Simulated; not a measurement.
# Infrared lines of TlBr

TlBr, cubic, space group Pm3̄m (No. 221), a = 4.050 Å. The modes were computed with PBE by linear response (a plane-wave cutoff of 820 eV and 6 × 6 × 6 k-points), at the computed lattice constants. Each line is drawn with a width of 4 cm⁻¹, chosen for the plot; the lines are those of transverse modes, and the longitudinal ones of polar modes lie higher.

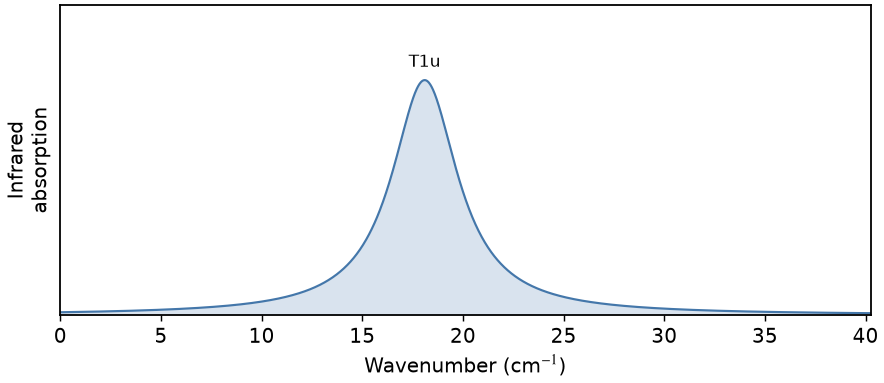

With two atoms in the primitive cell there are 3 optical modes. The two transverse ones lie at 18.1 cm⁻¹; the longitudinal one is lifted by its electric field. So soft a polar mode, at 18 cm⁻¹, depends strongly on volume and functional: the crystal is close to becoming ferroelectric. The vibrations raise the dielectric constant from 5.68 (electrons alone) to 170.4. By the Lyddane–Sachs–Teller relation the longitudinal partner of the single infrared mode then lies at 99 cm⁻¹.

The lowest polar modes of TlBr at the zone centre depend strongly on volume, functional and k-points, so their values here are no measure of the real ones.

Run time: 12 s on 4 threads of Arm Neoverse V2, shared host (DFPT phonons, PBE, TlBr, 2 atoms, k-mesh 6×6×6, cutoff 820 eV).
